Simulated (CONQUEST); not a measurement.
**BiTe: band-structure run**

BiTe (4 atoms in the cell), computed with Kohn-Sham DFT of a periodic cell, PBEsol, PseudoDojo NC LDA, no spin polarisation (CONQUEST 1.3).

The structure derives from an entry of the Crystallography Open Database. It belongs to a series of runs on one base structure; here: volume scaled by 0.92.

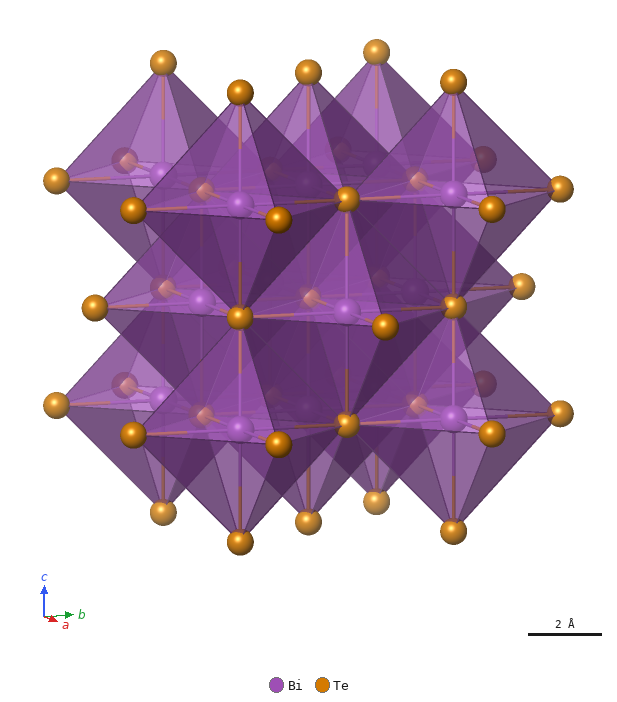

Fig. 1: The structure as given in the input (polyhedral view of the cell 2 times as large as that of the calculation, set on its symmetry axes, seen slightly off an axis; polyhedra are completed across the faces of the cell).

### Input file
```
IO.Title BiTe
IO.Coordinates coords.dat
IO.FractionalAtomicCoords T
IO.Iprint 2
IO.Iprint_init 1
General.NumberOfSpecies 2
General.PseudopotentialType hamann
General.FunctionalType -116133
General.DifferentFunctional T
AtomMove.TypeOfRun static
AtomMove.FullStress T
Grid.GridCutoff 80
DM.SolutionMethod diagon
Diag.MPMesh F
Diag.kT 0.00367493
minE.SCTolerance 1e-6
SC.MaxIters 100
minE.SelfConsistent F
General.LoadRho T
Diag.KspaceLines T
Diag.NumKptLines 9
Diag.NumKpts 8
IO.writeDOS T
%block ChemicalSpeciesLabel
1 208.980 Bi
2 127.600 Te
%endblock
%block Diag.KpointLines
0.000000 0.000000 0.000000
0.000000 0.500000 0.000000
0.000000 0.500000 0.000000
0.500000 0.500000 0.000000
0.500000 0.500000 0.000000
0.000000 0.000000 0.000000
0.000000 0.000000 0.000000
0.000000 0.000000 0.500000
0.000000 0.000000 0.500000
0.000000 0.500000 0.500000
0.000000 0.500000 0.500000
0.500000 0.500000 0.500000
0.500000 0.500000 0.500000
0.000000 0.000000 0.500000
0.000000 0.500000 0.000000
0.000000 0.500000 0.500000
0.500000 0.500000 0.000000
0.500000 0.500000 0.500000
%endblock
```

Launch command:
```bash
Conquest (self-consistent run, then this one in the same folder)
```

### Output
```
Simulation cell dimensions:     8.4085 a0 x     8.4085 a0 x    11.8914 a0

      Atomic coordinates (a0)
         Atom         X         Y         Z  Species
            1    0.0000    0.0000    0.0000        1
            2    4.2042    4.2042    5.9457        1
            3    0.0000    0.0000    5.9457        2
            4    4.2042    4.2042    0.0000        2
    Using
        This calculation includes non-local pseudopotentials,
         with a maximum core radius of      7.36197103

    Job title: BiTe
    Job to be run: static calculation

    Ground state search:
      Support functions represented with PAO basis
      1:1 PAO to SF mapping
      Non-spin-polarised electrons
      Solving for the K matrix using diagonalisation
      Using Fermi-Dirac smearing

    Integration grid size:     36 x   36 x   48

    Integration grid spacing:  0.234 a0 x 0.234 a0 x 0.248 a0

    Number of species:  2
    --------------------------------------------------------
    |   #  mass (au)  Charge (e)  SF Rad (a0)  NSF  Label  |
    --------------------------------------------------------
    |   1    208.980      15.000        7.680   14  Bi     |
    |   2    127.600      16.000        7.184   14  Te     |
    --------------------------------------------------------

    LibXC version:  6. 2. 2
    Using the GGA functional Perdew, Burke & Ernzerhof SOL
    Using the GGA functional Perdew, Burke & Ernzerhof SOL

           radial cut-off to be used is taken to be max PAO cut-off radius for this species:    7.361971

           greatest ang. mom. for making density from PAOs:  2

           radial cut-off to be used is taken to be max PAO cut-off radius for this species:    6.869827

           greatest ang. mom. for making density from PAOs:  2
    Minimum blocs/proc is      972. Maximum blocs/proc is      972
    set_atom_dens: In set_atomic_density, electrons :      62.000000000000
 matrix_size & matrix_size_padH =           56          56

    Screened ion int: energy:    -279.391086903732 Ha

          Harris-Foulkes Energy            :      -373.333956177955088 Ha
          GroundState Energy (E-(1/2)TS)   :      -373.335687641946890 Ha
          Free Energy (E-TS)               :      -373.337419105938636 Ha
          DFT Total Energy                 :      -373.314433434951241 Ha
          Total number of electrons        :        62.000047827080401
      | Number of electrons      =        62.000048
      |* band energy as 2Tr[K.H] =       -58.373390424929333 Ha
      |  screened ion-ion energy =      -279.391086903731775 Ha
      |  Ha correction           =         1.006884446243100 Ha
      |  XC correction           =       -36.576363295537107 Ha
      | GS Energy as E-(1/2)TS   =      -373.335687641946890 Ha
      | Free Energy as E-TS      =      -373.337419105938636 Ha
      |* Harris-Foulkes energy   =      -373.333956177955088 Ha
      |* DFT total energy        =      -373.314433434951241 Ha
      |  estimated accuracy      =        -0.019522743003847 Ha
    get_E_and_F: Change in energy during last step of electronic optimisation:  0.00000E+00

    BIBLIOGRAPHY: Please consider citing the following references in the conquest.bib file

    CONQUEST:         Bowler2002pt, Miyazaki2004, Nakata2020
    Basis:            Bowler2019
    DM:               Bowler:2006xr
    Pseudopotentials: Hamann2013, Bowler2019
    XC references from LibXC:

    Warnings written to file Conquest_warnings; please check
```

### File coords.dat
```
    8.4084786463     0.0000000000     0.0000000000
    0.0000000000     8.4084786463     0.0000000000
    0.0000000000     0.0000000000    11.8913845425
4
  0.0000000000   0.0000000000   0.0000000000 1 T T T
  0.5000000000   0.5000000000   0.5000000000 1 T T T
  0.0000000000   0.0000000000   0.5000000000 2 T T T
  0.5000000000   0.5000000000   0.0000000000 2 T T T
```

### Key numbers

```json
{"quantity": "outcome", "value": "converged"}
{"quantity": "space group (tolerance 0.01 Å)", "value": "Fm-3m (225)"}
{"quantity": "electrons treated", "value": "62"}
{"quantity": "Fermi energy of the self-consistent step", "value": "−3.532 eV"}
{"quantity": "gap on the band path", "value": "0.00 eV"}
{"quantity": "hardware", "value": "1 thread of Intel Xeon @ 2.50GHz (Skylake/Cascade Lake), 16 GiB of memory available, shared host"}
{"quantity": "wall time", "value": "5.9 s"}
{"quantity": "peak memory", "value": "0.21 GiB"}
```

### Notes

Further notes kept with the run: read_and_write: Functional in input file differs to pseudopotential but proceeding: -116133 -1012. Points of doubt noted for this run: potential of other functional; small atomic basis. Spin–orbit coupling is left out, which matters for Bi.
